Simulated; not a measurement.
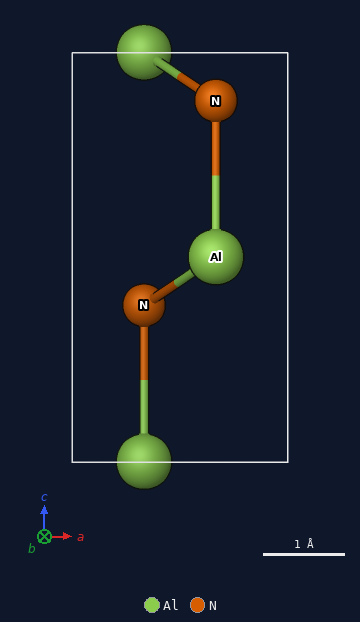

The structure as given in the input (ball-and-stick view of the cell of the calculation, along the b axis). An atom can appear more than once, as a periodic image.

## Geometry relaxation of AlN (part 1 of 2)

The run: geometry relaxation of AlN (P6₃mc, 4 atoms in the cell). Method and program: DFT PBEsol, scalar-relativistic, plane waves, PAW, no spin polarisation.

The structure derives from an entry of the Crystallography Open Database. It belongs to a series of runs on one base structure; here: film's bulk on the substrate's plane, third vector and atoms relaxed.

Input:
```yaml
crystal:
  lattice:
    - [3.0758056105, 0.0, 0.0]
    - [-1.5379028052, 2.6637257958, 0.0]
    - [0.0, 0.0, 5.0571684166]
  atoms:
    - { symbol: Al, position: [0.3333333333, 0.6666666667, 0.0015080755] }
    - { symbol: Al, position: [0.6666666667, 0.3333333333, 0.5015080755] }
    - { symbol: "N", position: [0.3333333333, 0.6666666667, 0.3834919245] }
    - { symbol: "N", position: [0.6666666667, 0.3333333333, 0.8834919245] }
basis:
  ecutwfc: 420
kpoints:
  mp_grid: { grid: [9, 9, 5] }
hamiltonian:
  xc: pbesol
scf:
  occupations: { method: gaussian, width: 0.02 }
output:
  forces: true
  stress: true
  eigenvalues: true
relax:
  adjacent_minimum: "off"
  f_tol: 0.01
  max_steps: 50
  cell: { fix: [a, b, gamma], stress_tol: 0.1 }
```

Machine: 2 threads of Intel Xeon (Granite Rapids), 64 GiB of memory available, shared host.

Command:
```bash
dft run input.yaml --threads 2 --pin off --max-ram 5120MiB --backend cpu --events-out ev --progress --plain --runs-dir out
```

Output:
```
Engine: dft, x86_64-unknown-linux-gnu
Pseudopotentials: kind: paw
Pseudopotential: Al, paw, valence charge 3, recommended cutoff 420 eV (normal), Al.paw
Pseudopotential: N, paw, valence charge 5, recommended cutoff 420 eV (normal), N.paw
Functional definition: PBEsol
  exchange = pbesol_x
  correlation = pbesol_c
Crystal: 4 atoms, lattice volume = 41.434 Å³
Basis set: ecut = 420 eV, 785 PW (Γ), exchange–correlation on 48×48×72 points (8 copies of the dense FFT grid, shifted against one another)
Bands: 12, of which v1, the nominal top of the filled ones, is band 8 counted from 1 (7 counted from 0)
Symmetry: 12 space group operations
Space group: P63mc (ITA 186), of the structure as read, at distance tolerance 3.5e-5 Å
k-points: 36 of 405 (time reversal used)
Non-local potential: Al, projectors of the file, l = 0: 2, l = 1: 2, l = 2: 1
Non-local potential: N, projectors of the file, l = 0: 2, l = 1: 2, l = 2: 1
PAW form: soft (Blöchl's): semilocal exchange-correlation on the pseudo side does not see the compensation charge
PAW frozen core: Al, regenerated for the run's functional, and the local potential with it (the file was generated under x = pbe(κ = 0.804, μ = 0.2195149727645171), c = pbe(β = 0.06672455060314922))
PAW frozen core: N, regenerated for the run's functional, and the local potential with it (the file was generated under x = pbe(κ = 0.804, μ = 0.2195149727645171), c = pbe(β = 0.06672455060314922))
PAW one-centre angular grid: Al, 110 points (default); XC on 64 Gauss nodes
PAW one-centre angular grid: N, 110 points (default); XC on 64 Gauss nodes
Initial density: superposition of atomic densities (neutral atoms: chi_scale 0, normalization atom), corrected by the library's trained network
Initial wavefunctions: pseudopotential atomic-orbital guess
Functional: x = pbesol(κ = 0.804, μ = 0.12345679012345678), c = pbesol(β = 0.046)
SCF iter   1: F=—  HF=-1811.902264 eV  |F-HF|=—  |Δ(HF+E_count)|=         —  Δρ=1.05e-2  dr2=4.80e-2  ethr=1.77e-3  ⟨swp⟩=6.2  Hψ=2954  notcnv=0
preconditioner: auto → none  [insulator: Δε(μ)=4.158 eV  Ē_g=13.021 eV  σ=0.020 eV  W_gap=1.00  n_scr=2 (ndim 8)  ℏωp=23.1 eV  f_vac=0.000  D(μ)=0.00/eV (n_scr^D=0)  ε∞_Penn≈4.1]
SCF iter   2: F=—  HF=-1811.888575 eV  |F-HF|=—  |Δ(HF+E_count)|=   1.37e-2  Δρ=1.35e-3  dr2=8.02e-4  ethr=3.00e-4  ⟨swp⟩=2.9  Hψ=1077  notcnv=0
SCF iter   3: F=—  HF=-1811.888414 eV  |F-HF|=—  |Δ(HF+E_count)|=   1.61e-4  Δρ=4.88e-4  dr2=5.26e-5  ethr=5.01e-6  ⟨swp⟩=2.1  Hψ=685  notcnv=0
SCF iter   4: F=—  HF=-1811.888273 eV  |F-HF|=—  |Δ(HF+E_count)|=   1.40e-4  Δρ=1.96e-5  dr2=5.72e-8  ethr=6.25e-10  ⟨swp⟩=5.0  Hψ=2438  notcnv=0
iter 5 did not close the SCF: its close was put off for the readings that it lacked (scf_convergence_deferred on its scf_iter line)
SCF iter   5: F=-1811.888273 eV  HF=-1811.888273 eV  |F-HF|=3.62e-10  |Δ(HF+E_count)|=   3.48e-8  Δρ=1.74e-6  dr2=3.33e-10  ethr=3.57e-10  ⟨swp⟩=2.2  Hψ=699  notcnv=0
SCF iter   6: F=-1811.888273 eV  HF=-1811.888273 eV  |F-HF|=0.00e0  |Δ(HF+E_count)|=  4.02e-10  Δρ=1.61e-7  dr2=5.52e-12  ethr=2.08e-12  ⟨swp⟩=1.0  Hψ=1348  notcnv=0
SCF 1 converged in 6 iterations: F = -1811.888273 eV  dr2 = 5.52e-12
  greatest PAW one-centre occupation: 0.786 electrons in one spin orbital (limit 2), on the N atom at site 3 (counted from 0), in its partial waves of l = 0
relax step   1: F+E_penalty+E_count = -1811.88827340 eV  Δ(F+E_penalty+E_count) = +0.000e0 eV  max|allowed force component| = 2.959e-1 eV/Å  Δτ_max = 0.0000 Å  P = +2.470 GPa  Ω = 41.434 Å³  fix = [a, b, gamma]  reactions: a +6.101, b +6.101 GPa  (6 SCF iters, dr2 threshold 1.00e-7 eV, accepted)
Crystal: 4 atoms, lattice volume = 41.249 Å³
Initial density: handed on by an earlier stage of this run
Initial wavefunctions: those handed on with the density
iter 1 solved again at ethr=3.97e-6 eV; its pass at ethr=3.10e-3 eV (dr2=6.35e-4 eV) is discarded
SCF iter   1: F=—  HF=-1811.894903 eV  |F-HF|=—  |Δ(HF+E_count)|=         —  Δρ=1.32e-3  dr2=7.21e-4  ethr=3.97e-6  ⟨swp⟩=2.5  Hψ=2983  notcnv=0
preconditioner: auto → none  [insulator: Δε(μ)=4.290 eV  Ē_g=13.133 eV  σ=0.020 eV  W_gap=1.00  n_scr=2 (ndim 8)  ℏωp=23.1 eV  f_vac=0.000  D(μ)=0.00/eV (n_scr^D=0)  ε∞_Penn≈4.1]
SCF iter   2: F=—  HF=-1811.894663 eV  |F-HF|=—  |Δ(HF+E_count)|=   2.40e-4  Δρ=3.32e-4  dr2=3.58e-5  ethr=3.97e-6  ⟨swp⟩=2.2  Hψ=639  notcnv=0
SCF iter   3: F=—  HF=-1811.894518 eV  |F-HF|=—  |Δ(HF+E_count)|=   1.45e-4  Δρ=7.87e-5  dr2=1.52e-6  ethr=2.23e-7  ⟨swp⟩=2.2  Hψ=718  notcnv=0
iter 4 did not close the SCF: its close was put off for the readings that it lacked (scf_convergence_deferred on its scf_iter line)
SCF iter   4: F=-1811.894518 eV  HF=-1811.894518 eV  |F-HF|=2.52e-9  |Δ(HF+E_count)|=   2.76e-7  Δρ=9.71e-6  dr2=1.80e-8  ethr=9.50e-9  ⟨swp⟩=2.0  Hψ=718  notcnv=0
iter 5 did not close the SCF: its close was put off for the readings that it lacked (scf_convergence_deferred on its scf_iter line)
SCF iter   5: F=-1811.894518 eV  HF=-1811.894518 eV  |F-HF|=1.35e-10  |Δ(HF+E_count)|=   4.32e-9  Δρ=1.44e-6  dr2=5.05e-10  ethr=1.12e-10  ⟨swp⟩=2.1  Hψ=682  notcnv=0
SCF iter   6: F=-1811.894518 eV  HF=-1811.894518 eV  |F-HF|=1.82e-12  |Δ(HF+E_count)|=  1.94e-10  Δρ=1.39e-7  dr2=3.23e-12  ethr=3.16e-12  ⟨swp⟩=1.0  Hψ=1306  notcnv=0
SCF 2 converged in 6 iterations: F = -1811.894518 eV  dr2 = 3.23e-12
relax step   2: F+E_penalty+E_count = -1811.89451799 eV  Δ(F+E_penalty+E_count) = -6.245e-3 eV  max|allowed force component| = 2.253e-1 eV/Å  Δτ_max = 0.0013 Å  P = +3.325 GPa  Ω = 41.249 Å³  energy of the carried Pulay correction = +6.041e-4 eV  fix = [a, b, gamma]  reactions: a +6.311, b +6.311 GPa  (6 SCF iters, dr2 threshold 4.00e-7 eV, accepted)
Crystal: 4 atoms, lattice volume = 41.049 Å³
iter 1 solved again at ethr=8.80e-6 eV; its pass at ethr=3.10e-3 eV (dr2=1.41e-3 eV) is discarded
SCF iter   1: F=—  HF=-1811.900183 eV  |F-HF|=—  |Δ(HF+E_count)|=         —  Δρ=2.02e-3  dr2=1.62e-3  ethr=8.80e-6  ⟨swp⟩=2.8  Hψ=3022  notcnv=0
preconditioner: auto → none  [insulator: Δε(μ)=4.360 eV  Ē_g=13.168 eV  σ=0.020 eV  W_gap=1.00  n_scr=2 (ndim 8)  ℏωp=23.2 eV  f_vac=0.000  D(μ)=0.00/eV (n_scr^D=0)  ε∞_Penn≈4.1]
SCF iter   2: F=—  HF=-1811.899586 eV  |F-HF|=—  |Δ(HF+E_count)|=   5.97e-4  Δρ=5.63e-4  dr2=9.84e-5  ethr=8.80e-6  ⟨swp⟩=2.3  Hψ=662  notcnv=0
SCF iter   3: F=—  HF=-1811.899427 eV  |F-HF|=—  |Δ(HF+E_count)|=   1.59e-4  Δρ=1.18e-4  dr2=2.77e-6  ethr=6.15e-7  ⟨swp⟩=2.7  Hψ=714  notcnv=0
iter 4 did not close the SCF: its close was put off for the readings that it lacked (scf_convergence_deferred on its scf_iter line)
SCF iter   4: F=-1811.899427 eV  HF=-1811.899427 eV  |F-HF|=9.06e-9  |Δ(HF+E_count)|=   1.50e-7  Δρ=1.71e-5  dr2=6.18e-8  ethr=1.73e-8  ⟨swp⟩=2.0  Hψ=718  notcnv=0
iter 5 did not close the SCF: its close was put off for the readings that it lacked (scf_convergence_deferred on its scf_iter line)
SCF iter   5: F=-1811.899427 eV  HF=-1811.899427 eV  |F-HF|=3.64e-10  |Δ(HF+E_count)|=   6.85e-9  Δρ=2.36e-6  dr2=1.29e-9  ethr=3.86e-10  ⟨swp⟩=2.9  Hψ=718  notcnv=0
SCF iter   6: F=-1811.899427 eV  HF=-1811.899427 eV  |F-HF|=3.18e-12  |Δ(HF+E_count)|=  4.93e-10  Δρ=2.24e-7  dr2=6.83e-12  ethr=8.05e-12  ⟨swp⟩=1.0  Hψ=1321  notcnv=0
SCF 3 converged in 6 iterations: F = -1811.899427 eV  dr2 = 6.83e-12
  greatest PAW one-centre occupation: 0.787 electrons in one spin orbital (limit 2), on the N atom at site 3 (counted from 0), in its partial waves of l = 0
relax step   3: F+E_penalty+E_count = -1811.89942658 eV  Δ(F+E_penalty+E_count) = -4.909e-3 eV  max|allowed force component| = 4.163e-2 eV/Å  Δτ_max = 0.0053 Å  P = +4.270 GPa  Ω = 41.049 Å³  energy of the carried Pulay correction = +1.260e-3 eV  fix = [a, b, gamma]  reactions: a +6.158, b +6.158 GPa  (6 SCF iters, dr2 threshold 4.00e-7 eV, accepted)
Crystal: 4 atoms, lattice volume = 41.097 Å³
iter 1 solved again at ethr=3.75e-7 eV; its pass at ethr=3.10e-3 eV (dr2=6.00e-5 eV) is discarded
SCF iter   1: F=—  HF=-1811.899702 eV  |F-HF|=—  |Δ(HF+E_count)|=         —  Δρ=3.70e-4  dr2=6.22e-5  ethr=3.75e-7  ⟨swp⟩=2.8  Hψ=2899  notcnv=0
preconditioner: auto → none  [insulator: Δε(μ)=4.342 eV  Ē_g=13.149 eV  σ=0.020 eV  W_gap=1.00  n_scr=2 (ndim 8)  ℏωp=23.2 eV  f_vac=0.000  D(μ)=0.00/eV (n_scr^D=0)  ε∞_Penn≈4.1]
SCF iter   2: F=—  HF=-1811.899556 eV  |F-HF|=—  |Δ(HF+E_count)|=   1.45e-4  Δρ=9.70e-5  dr2=3.53e-6  ethr=3.75e-7  ⟨swp⟩=2.4  Hψ=648  notcnv=0
iter 3 did not close the SCF: its close was put off for the readings that it lacked (scf_convergence_deferred on its scf_iter line)
SCF iter   3: F=-1811.899556 eV  HF=-1811.899556 eV  |F-HF|=6.69e-9  |Δ(HF+E_count)|=   7.04e-7  Δρ=2.99e-5  dr2=2.07e-7  ethr=2.21e-8  ⟨swp⟩=2.0  Hψ=677  notcnv=0
iter 4 did not close the SCF: its close was put off for the readings that it lacked (scf_convergence_deferred on its scf_iter line)
SCF iter   4: F=-1811.899556 eV  HF=-1811.899556 eV  |F-HF|=3.86e-10  |Δ(HF+E_count)|=   3.65e-9  Δρ=3.45e-6  dr2=2.35e-9  ethr=1.29e-9  ⟨swp⟩=1.7  Hψ=628  notcnv=0
iter 5 did not close the SCF: its close was put off for the readings that it lacked (scf_convergence_deferred on its scf_iter line)
SCF iter   5: F=-1811.899556 eV  HF=-1811.899556 eV  |F-HF|=2.23e-11  |Δ(HF+E_count)|=  9.64e-11  Δρ=6.14e-7  dr2=4.60e-11  ethr=1.47e-11  ⟨swp⟩=2.6  Hψ=692  notcnv=0
SCF iter   6: F=-1811.899556 eV  HF=-1811.899556 eV  |F-HF|=6.82e-13  |Δ(HF+E_count)|=  2.50e-11  Δρ=3.81e-8  dr2=1.97e-13  ethr=1.00e-12  ⟨swp⟩=1.0  Hψ=1008  notcnv=0
SCF 4 converged in 6 iterations: F = -1811.899556 eV  dr2 = 1.97e-13
relax step   4: F+E_penalty+E_count = -1811.89955554 eV  Δ(F+E_penalty+E_count) = -1.290e-4 eV  max|allowed force component| = 1.277e-2 eV/Å  Δτ_max = 0.0016 Å  P = +4.021 GPa  Ω = 41.097 Å³  energy of the carried Pulay correction = +1.103e-3 eV  fix = [a, b, gamma]  reactions: a +5.913, b +5.913 GPa  (6 SCF iters, dr2 threshold 4.00e-7 eV, accepted)
Crystal: 4 atoms, lattice volume = 41.131 Å³
iter 1 solved again at ethr=1.50e-7 eV; its pass at ethr=3.10e-3 eV (dr2=2.41e-5 eV) is discarded
SCF iter   1: F=—  HF=-1811.899625 eV  |F-HF|=—  |Δ(HF+E_count)|=         —  Δρ=2.35e-4  dr2=2.51e-5  ethr=1.50e-7  ⟨swp⟩=2.8  Hψ=2896  notcnv=0
preconditioner: auto → none  [insulator: Δε(μ)=4.342 eV  Ē_g=13.143 eV  σ=0.020 eV  W_gap=1.00  n_scr=2 (ndim 8)  ℏωp=23.2 eV  f_vac=0.000  D(μ)=0.00/eV (n_scr^D=0)  ε∞_Penn≈4.1]
SCF iter   2: F=—  HF=-1811.899491 eV  |F-HF|=—  |Δ(HF+E_count)|=   1.34e-4  Δρ=5.75e-5  dr2=1.26e-6  ethr=1.50e-7  ⟨swp⟩=2.1  Hψ=640  notcnv=0
iter 3 did not close the SCF: its close was put off for the readings that it lacked (scf_convergence_deferred on its scf_iter line)
SCF iter   3: F=-1811.899491 eV  HF=-1811.899491 eV  |F-HF|=8.05e-9  |Δ(HF+E_count)|=   2.70e-7  Δρ=1.85e-5  dr2=8.60e-8  ethr=7.88e-9  ⟨swp⟩=2.0  Hψ=677  notcnv=0
iter 4 did not close the SCF: its close was put off for the readings that it lacked (scf_convergence_deferred on its scf_iter line)
SCF iter   4: F=-1811.899491 eV  HF=-1811.899491 eV  |F-HF|=5.00e-12  |Δ(HF+E_count)|=   3.32e-9  Δρ=1.84e-6  dr2=5.99e-10  ethr=5.37e-10  ⟨swp⟩=1.9  Hψ=700  notcnv=0
iter 5 did not close the SCF: its close was put off for the readings that it lacked (scf_convergence_deferred on its scf_iter line)
SCF iter   5: F=-1811.899491 eV  HF=-1811.899491 eV  |F-HF|=6.82e-12  |Δ(HF+E_count)|=  7.30e-11  Δρ=3.24e-7  dr2=1.49e-11  ethr=3.74e-12  ⟨swp⟩=2.0  Hψ=693  notcnv=0
SCF iter   6: F=-1811.899491 eV  HF=-1811.899491 eV  |F-HF|=2.27e-13  |Δ(HF+E_count)|=  7.73e-12  Δρ=3.14e-8  dr2=1.17e-13  ethr=1.00e-12  ⟨swp⟩=1.0  Hψ=1008  notcnv=0
SCF 5 converged in 6 iterations: F = -1811.899491 eV  dr2 = 1.17e-13
```

The PBEsol cell relaxation behind this (4 atoms in its input) took 4.2 s of wall time on 2 threads of Intel Xeon 6975P-C (Granite Rapids). The machine was shared, and the program was a development build.
